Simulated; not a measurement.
# KCaF3 (Pm-3m): following an unstable mode, part 3 of 3

Aim: this structure of KCaF3 (Pm-3m) is to be tested for unstable modes, and one is followed downhill.

DFT PBEsol, scalar-relativistic, plane waves, PAW; PAW set soft_1.

So far. Step 5 (Energy along the mode, all amplitudes (two of the runs …): The lowest of the steps tried is the last one, at 0.6 Å, 17.4 meV/atom below the parent; the bottom of the well need not coincide with a step. Step 7 (The new phase in its own primitive cell): The largest force component left is 0.12 meV/Å and the pressure is 0.000 GPa, within the tolerances set. The cell now holds 16.53 Å³/atom. The relaxed cell has a, b, c = 6.177, 8.658, 6.181 Å (conventional setting).

## (8) Modes of the new phase, k-mesh 6×6×6

A relaxed structure may still be a saddle point, so its zone-centre modes are computed. The response to a homogeneous field gives the Born charges and the dielectric tensor.

input.yaml reads:

```yaml
crystal:
  lattice:
    - [-3.0883549933, 4.328978411, 3.0903675339]
    - [3.0883549933, -4.328978411, 3.0903675339]
    - [3.0883549933, 4.328978411, -3.0903675339]
  atoms:
    - { symbol: K, position: [0.7339236622, 0.4839236622, 0.25] }
    - { symbol: K, position: [0.2660763378, 0.5160763378, 0.75] }
    - { symbol: Ca, position: [0.0, 0.0, 0.0] }
    - { symbol: Ca, position: [0.5, 0.0, 0.5] }
    - { symbol: F, position: [0.6984783177, 0.5, 0.6984783177] }
    - { symbol: F, position: [0.3015216823, 0.5, 0.3015216823] }
    - { symbol: F, position: [0.842147365, 0.092147365, 0.75] }
    - { symbol: F, position: [0.157852635, 0.907852635, 0.25] }
    - { symbol: F, position: [0.3015216823, 0.0, 0.8015216823] }
    - { symbol: F, position: [0.6984783177, 0.0, 0.1984783177] }
kpoints:
  mp_grid: { grid: [6, 6, 6] }
hamiltonian:
  xc: pbesol
  pseudopotentials: { kind: paw, paw: { folder: soft_1 }, xc_functional: pbe }
scf:
  occupations: { method: fixed }
output:
  eigenvalues: true
phonons:
  method: dfpt
  dielectric: true
  rigid_motions: translations
```

Command:

```sh
> dft run input.yaml --threads 4 --pin off --max-ram 10240MiB --backend cpu --events-out ev --progress --plain --runs-dir out
```

Numbers of over 12 decimals in the logs are rounded to 6 here.

The log of the run:

```text
[...]
Crystal: 10 atoms, lattice volume = 165.266 Å³
Basis set: ecut = 420 eV, 3239 PW (Γ), exchange–correlation on 96×96×96 points (8 copies of the dense FFT grid, shifted against one another)
Bands: 50, of which v1, the nominal top of the filled ones, is band 40 counted from 1 (39 counted from 0)
Symmetry: 8 space group operations
k-points: 112 of 216 (irreducible under 1 space group operation, time reversal used)
[...]
SCF iter   1: F=—  HF=-11453.310923 eV  |F-HF|=—  |Δ(HF+E_count)|=         —  Δρ=1.84e-1  dr2=5.09e1  ethr=3.10e-3  ⟨swp⟩=8.3  Hψ=26132  notcnv=0  defer=711
[...]
SCF iter  13: F=-11440.011832 eV  HF=-11440.011832 eV  |F-HF|=1.82e-12  |Δ(HF+E_count)|=  3.82e-11  Δρ=1.01e-7  dr2=1.76e-11  ethr=1.00e-12  ⟨swp⟩=5.6  Hψ=23353  notcnv=0
SCF 1 converged in 13 iterations: F = -11440.011832 eV  dr2 = 1.76e-11
[...]
NSCF: frozen V_eff on 5 k-points
DFPT response loops at Γ: preconditioner auto → none (the input reference at scf.mixing.eps_inf says where Resta's filter doesn't serve); β = 0.50; Broyden in place of MSR1
SCF converged after 13 iterations
Free energy (F): -11440.011832 eV
[...]
Internal energy: -11440.011832 eV  (E = F + TS)
E sigma→0 (E₀):  -11440.011832 eV
Fermi energy:    1.515732 eV
[...]
--- Band table (eV; the first three rows and the last of 112) ---
  k-point 0: bands = [... 36 lower, 1.4360, 1.4537, 1.4609, 1.4782, 8.1851, 10.5387, 10.6671, 10.8179, ... 6 higher]
  k-point 1: bands = [... 36 lower, 1.4031, 1.4345, 1.4407, 1.4556, 8.4748, 10.6247, 10.6939, 10.8658, ... 6 higher]
  k-point 2: bands = [... 36 lower, 1.3304, 1.3898, 1.4071, 1.4496, 9.2336, 10.7552, 10.8155, 10.9838, ... 6 higher]
  k-point 111: bands = [... 36 lower, 1.1657, 1.3073, 1.3443, 1.5157, 10.5289, 10.6726, 10.7268, 10.8876, ... 6 higher]
--- Phonons (Γ-DFPT): 12 representative perturbations + reference, on 112 of 216 k-points (Σ response iterations 45) ---
  k mesh reduced under 1 symmetry operation, with k and −k counted as one. Each operation leaves every solved perturbation unchanged. A smaller set is not considered because the run solves the response to a homogeneous field
  ASR residual: 7.098e-5 → 0.000e0 eV/Å²; symmetrization residual: 1.215e-5 eV/Å²
  ASR residual per site (eV/Å²): 5.98e-5 5.98e-5 4.51e-5 4.51e-5 7.10e-5 7.10e-5 5.99e-5 5.99e-5 7.10e-5 7.10e-5
  Γ frequencies (cm⁻¹): 0.00 0.00 0.00 34.82 36.24 66.06 111.14 111.20 114.09 122.16 125.68 126.89 139.39 158.10 169.41 182.84 183.22 201.60 203.26 205.94 226.98 285.43 286.03 295.42 335.08 344.89 362.61 376.37 384.29 443.50
  ε∞ (high-frequency dielectric tensor):
        2.102709     0.000000    -0.000000
        0.000000     2.105533     0.000000
       -0.000000    -0.000000     2.121461
  ε⁰ (static dielectric tensor: ions relaxed, cell fixed):
       30.204175     0.000000    -0.000000
        0.000000     8.266427     0.000000
       -0.000000     0.000000     6.685689
  ε⁰ − ε∞ (ionic part):
       28.101466     0.000000    -0.000000
        0.000000     6.160894     0.000000
       -0.000000     0.000000     4.564228
  softest optical mode at Γ: 34.82 cm⁻¹; the repairs (sum rule, projections) moved no ω² at Γ by more than (2.52 cm⁻¹)²
  Born effective charges Z* (e; rows j = field, columns β = displacement):
    site 0:
         1.16717    0.00000   -0.00000
         0.00000    1.12851   -0.00000
        -0.00000    0.00000    1.21483
    site 1:
         1.16717    0.00000   -0.00000
         0.00000    1.12851    0.00000
        -0.00000    0.00000    1.21483
    site 2:
         2.29826   -0.00000   -0.00000
         0.00000    2.35710   -0.00185
        -0.00000    0.10269    2.34944
    site 3:
         2.29826    0.00000   -0.00000
        -0.00000    2.35710    0.00185
        -0.00000   -0.10269    2.34944
    site 4:
        -1.28589   -0.00000   -0.33970
        -0.00000   -0.94180   -0.00000
        -0.33552   -0.00000   -1.27572
    site 5:
        -1.28589    0.00000   -0.33970
         0.00000   -0.94180   -0.00000
        -0.33552   -0.00000   -1.27572
    site 6:
        -0.89365   -0.00000    0.00000
         0.00000   -1.60200    0.00000
         0.00000   -0.00000   -1.01282
    site 7:
        -0.89365   -0.00000    0.00000
         0.00000   -1.60200    0.00000
         0.00000   -0.00000   -1.01282
    site 8:
        -1.28589    0.00000    0.33970
         0.00000   -0.94180    0.00000
         0.33552    0.00000   -1.27572
    site 9:
        -1.28589   -0.00000    0.33970
        -0.00000   -0.94180    0.00000
         0.33552    0.00000   -1.27572
  Z* charge neutrality: 2.099e-5 e pre-enforcement
  k-mesh period / interband length: 36.9 Å / 0.87 Å = 42.53 at k = (0.0000, 0.0000, 0.0000), direct gap 6.707 eV — 14 or more, which is no proof of convergence
  optical modes at Γ without the LO–TO term, one row a degenerate level:
      ω (cm⁻¹)  modes    IR ((D/Å)²/amu)
         34.82      1             0.0000
[...]
optical modes at Γ + LO–TO along q̂ = [1.0000, 0.0000, 0.0000]:
      ω (cm⁻¹)  modes    IR ((D/Å)²/amu)
[...]
optical modes at Γ + LO–TO along q̂ = [0.0000, 1.0000, 0.0000]:
      ω (cm⁻¹)  modes    IR ((D/Å)²/amu)
[...]
optical modes at Γ + LO–TO along q̂ = [0.0000, 0.0000, 1.0000]:
      ω (cm⁻¹)  modes    IR ((D/Å)²/amu)
[...]
205.94      1             0.0000
        226.98      1             0.0000
        243.11      1             1.3939
        286.03      1             0.0000
        295.42      1             0.7668
        296.14      1             0.7517
        335.08      1             0.0000
        344.89      1             0.0000
        362.61      1            10.4978
        376.37      1            10.9229
        443.50      1             0.0000
        483.28      1            16.6934
```

Run time: 11 min. Hardware: 4 threads of Arm Neoverse V1, shared host; peak memory 3.6 GiB; 42 min of CPU time.

This step gave:

| Quantity | Value |
| --- | --- |
| sum-rule residual before enforcement | 7.10e-5 eV/Å² |
| miss of the charge sum rule | 2.10e-5 e |
| point group | mmm |
| highest optical mode at the zone centre (no LO-TO term) | 443.5 cm⁻¹ |
| lowest optical zone-centre mode | 34.82 cm⁻¹ |
| mean high-frequency dielectric constant | 2.110 |
| largest Born charge (third of the trace) | 2.335 e |
| mean static dielectric constant | 15.05 |
| top of the zone-centre spectrum with the field | 483.3 cm⁻¹ |

Without the LO-TO term. Patterns of degenerate modes are one choice out of their space. Modes at Γ, with each element's share of the kinetic energy:

```
mode  frequency (cm⁻¹)  symmetry  K %  Ca %  F %
   1               0.0  acoustic   29    29   42
   2               0.0  acoustic   29    29   42
   3               0.0  acoustic   29    29   42
   4              34.8       B2g   30     0   70
   5              36.2       B3u   33     1   66
   6              66.1       B1g    0     0  100
   7             111.1       B2g   64     0   36
   8             111.2       B3g   98     0    2
   9             114.1       B2u   68     5   27
  10             122.2       B3u   32     2   67
  11             125.7        Ag   68     0   32
  12             126.9        Au    0     2   98
  13             139.4       B1u   58     5   37
  14             158.1        Ag   32     0   68
  15             169.4       B1u   14     8   78
  16             182.8       B3u    7    41   52
  17             183.2       B2u    2    44   54
  18             201.6       B1u    0    39   60
  19             203.3       B3g    2     0   98
  20             205.9       B2g    5     0   95
  21             227.0        Ag    0     0  100
  22             285.4       B1u    0    91    9
  23             286.0        Au    0    98    2
  24             295.4       B2u    0    95    5
  25             335.1       B3g    0     0  100
  26             344.9       B1g    0     0  100
  27             362.6       B2u    0    27   73
  28             376.4       B3u    0    27   73
  29             384.3       B1u    0    26   74
  30             443.5       B3g    0     0  100
```

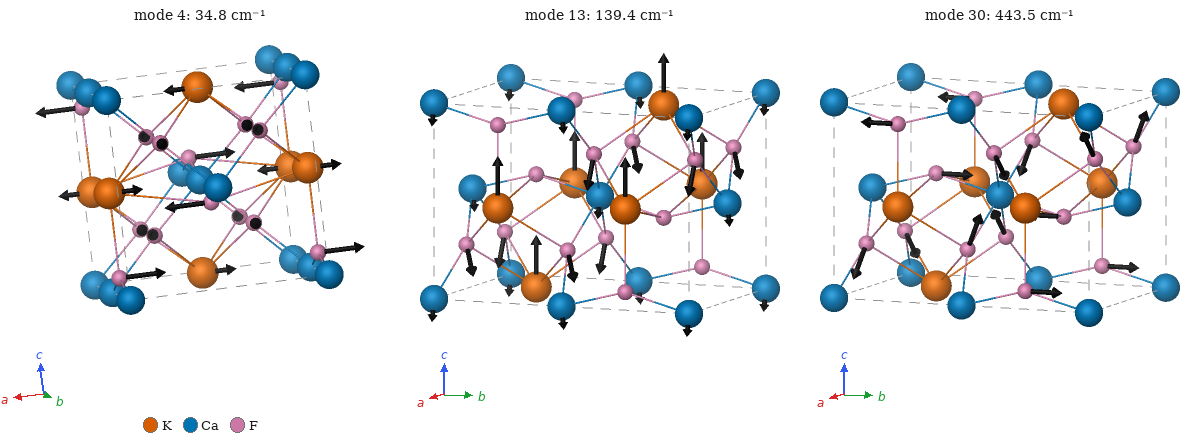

Displacement patterns of modes 4, 13 and 30 at Γ; arrows are exaggerated. Some periodic images of atoms are drawn too.

Optical modes at the zone centre, without and with the macroscopic field of the longitudinal modes; each column is sorted by frequency, so a row need not hold one and the same mode. Modes with and without the field, by row:

```
rank among optical modes  no field (cm⁻¹)  q along (1, 0, 0) (cm⁻¹)  q along (0, 1, 0) (cm⁻¹)  q along (0, 0, 1) (cm⁻¹)
                       1             34.8                      34.8                      34.8                      34.8
                       2             36.2                      66.1                      36.2                      36.2
                       3             66.1                      75.3                      66.1                      66.1
                       4            111.1                     111.1                     111.1                     111.1
                       5            111.2                     111.2                     111.2                     111.2
                       6            114.1                     114.1                     122.2                     114.1
                       7            122.2                     125.7                     125.7                     122.2
                       8            125.7                     126.9                     126.9                     125.7
                       9            126.9                     139.4                     139.4                     126.9
                      10            139.4                     144.4                     141.8                     156.7
                      11            158.1                     158.1                     158.1                     158.1
                      12            169.4                     169.4                     169.4                     170.1
                      13            182.8                     183.2                     182.8                     182.8
                      14            183.2                     201.6                     201.6                     183.2
                      15            201.6                     203.3                     203.3                     203.3
                      16            203.3                     205.9                     205.9                     205.9
                      17            205.9                     222.8                     223.4                       227
                      18              227                       227                       227                     243.1
                      19            285.4                     285.4                     285.4                       286
                      20              286                       286                       286                     295.4
                      21            295.4                     295.4                     299.6                     296.1
                      22            335.1                     335.1                     335.1                     335.1
                      23            344.9                     344.9                     344.9                     344.9
                      24            362.6                     362.6                     376.4                     362.6
                      25            376.4                     384.3                     384.3                     376.4
                      26            384.3                     443.5                     443.5                     443.5
                      27            443.5                     476.4                     467.5                     483.3
```

Born charge (rows field, columns displacement) (e), principal values of the symmetric part by kind of site:

```
atom  atoms with these values    low  middle   high   mean
  K1                        2   1.13    1.17   1.21   1.17
 Ca3                        2   2.30    2.30   2.40   2.33
  F5                        4  -1.62   -0.94  -0.94  -1.17
  F7                        2  -1.60   -1.01  -0.89  -1.17
```

In full for F5:

```
-1.29  0.00 -0.34
 0.00 -0.94  0.00
-0.34  0.00 -1.28
```

High-frequency dielectric tensor:

```
2.10 0.00 0.00
0.00 2.11 0.00
0.00 0.00 2.12
```

Static dielectric tensor (ions relaxed, fixed cell):

```
30.20  0.00  0.00
 0.00  8.27  0.00
 0.00  0.00  6.69
```

Transverse modes. Infrared lines, with heights relative to the strongest:

```
position (cm⁻¹)  lines merged  relative intensity
             35             1                 0.0
             36             1                  23
             66             1                 0.0
            111             2                 0.0
            114             1                  34
            122             1                  19
            126             1                 0.0
            127             1                 0.0
            139             1                  27
            158             1                 0.0
            169             1                 0.7
            183             2                  57
            202             1                  43
            203             1                 0.0
            206             1                 0.0
            227             1                 0.0
            285             1                  11
            286             1                 0.0
            295             1                 7.0
            335             1                 0.0
            345             1                 0.0
            363             1                  96
            376             1                 100
            384             1                  93
            444             1                 0.0
```

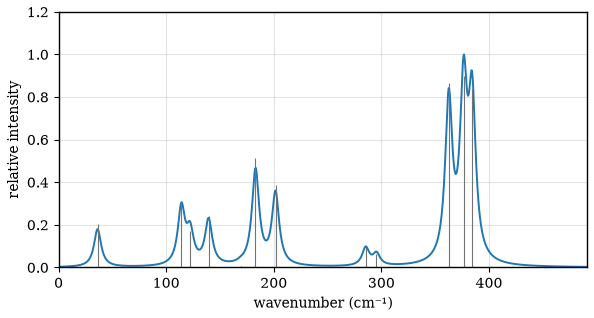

The infrared spectrum, broadened with Lorentzians of width 8 cm⁻¹; bars mark the lines.

Before it was imposed, the acoustic sum rule was missed by 7.1e-5 eV/Å² and the charge sum rule by 2.1e-5 e. Small misses are needed for a sound result but don't prove that mesh and cutoff are converged. The lowest optical mode is real, 34.8 cm⁻¹.

## (9) What came out

| Property | Result |
| --- | --- |
| unstable mode of the parent | q = (-0.5, -0.5, -0.5), 97i cm⁻¹ |
| depth at the lowest point sampled | 17.4 meV/atom |
| largest atomic shift at that point | 0.6 Å |
| space group reached (within 0.01 Å) | Imma |
| energy gained over the parent (first relaxation, on the mesh of the frozen mode) | 24.6 meV/atom |
| volume per atom, phase reached | 16.5 Å³ |
| gap on the k-mesh, phase reached | 6.67 eV |
| lowest optical zone-centre mode, phase reached | 34.8 cm⁻¹ |
| highest optical mode at the zone centre (no LO-TO term), phase reached | 444 cm⁻¹ |

**Reading.** Along this mode the structure falls into Imma, 24.6 meV/atom below the parent. At the parent's cell the well is 17.39 meV/atom deep on the steps tried, with its lowest point at a shift of 0.6 Å. That is the last step tried, so the steps alone don't bracket the bottom of the well. Relaxing atoms and cell changes the gain by +7.22 meV/atom against the lowest step (energies at zero smearing). The new phase has no imaginary mode at the zone centre of its cell; other wavevectors were not checked. Of the 4 patterns followed to their end from this parent, this one reaches the lowest energy. Each path keeps the symmetry of its pattern, so a lower phase may lie along a pattern not tried. The PAW files were made for PBE and serve the other functionals too.

[Logs are printed without paths, hosts, clocks, repeated set-up lines and the standing remarks that a program may print on its own settings, such as how far it seeks lower states.]

[Hosts, paths, dates, database ids (printed as entryN), source tags and the programs' standing remarks are cut or masked in the printed files.]
